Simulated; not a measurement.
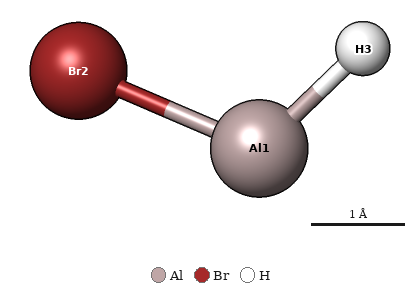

Figure 1. The structure as given in the input (ball-and-stick view, seen at a tilt; atoms are numbered from 1 in the order of the input). Sticks mark near contacts. Bond lengths as drawn: Al–Br 2.28 Å and Al–H 1.60 Å.

AlHBr: single-point calculation

The run: single-point calculation of AlHBr, multiplicity 2, SMILES [AlH][Br]. Method and program: UHF-MP2, frozen core/def2-QZVPP.

The geometry comes from this level: PBE0-D4/def2-TZVP.

## Output
```
Functional definition: HF
  name "HF"
  cite "Fock, Z. Phys. 61, 126 (1930) doi:10.1007/BF01340294"
  parent pbe
  exchange = exact_x
  correlation = 0
these checks for a lower state are left out or cut short: cluster_reference
1178 factors; integrals over basis functions are off by at most 1.0e-3 eV
mean field evaluation 1: about -76599.4191 eV, gradient 8.6e0 eV
mean field evaluation 2: about -76599.4213 eV, gradient 8.6e0 eV
mean field evaluation 4: about -76600.3627 eV, gradient 2.1e0 eV
mean field evaluation 8: about -76600.4390 eV, gradient 1.8e-1 eV
mean field -76600.44019336 eV, -2815.0142554629 hartree, gradient 1.4e-6 eV, S^2 0.756955; 0 other end points of the search recorded, 0 dependent functions left out
14 core orbitals not correlated: weight in the atoms' cores, before any rotation towards them, 1.000 or more for the frozen orbitals, at most 0.000 for the correlated occupied ones
reference -76600.44019336 eV, -2815.0142554629 hartree; 11, 10 occupied and 164, 165 virtual orbitals, 1178 factors
second order -17.77290107 eV of doubles, -0.00000000 eV of singles
Total energy: -76618.21309444 eV, -2815.6673975305 hartree
Checks for a lower state left out: cluster_reference
```

This output came from the following input.

## Input file
```yaml
crystal:
  periodic: [false, false, false]
  atoms:
    - {symbol: Al, position_ang: [-0.296680, -0.628011, -0.239076]}
    - {symbol: Br, position_ang: [1.584539, 0.008562, 0.871053]}
    - {symbol: H, position_ang: [-1.298859, 0.554649, -0.645277]}
basis:
  gaussian: {orbitals: "def2-QZVPP.json"}
magnetization: {spin_polarized: true, initial_magnetization: 1}
correlation: {method: mp2}
scf: {omitted_lower_state_checks: [cluster_reference]}
```

## Key numbers

| quantity | value |
| --- | --- |
| outcome | converged |
| total energy | −76618.2131 eV |
| mean-field energy | −76600.4402 eV |
| ⟨S²⟩ | 0.757 |
| SCF solution under orbital rotations | stable |
| hardware | 2 CPU threads, shared host |
| wall time | 8.5 s (CPU time 16 s) |
| peak memory | 0.51 GiB |
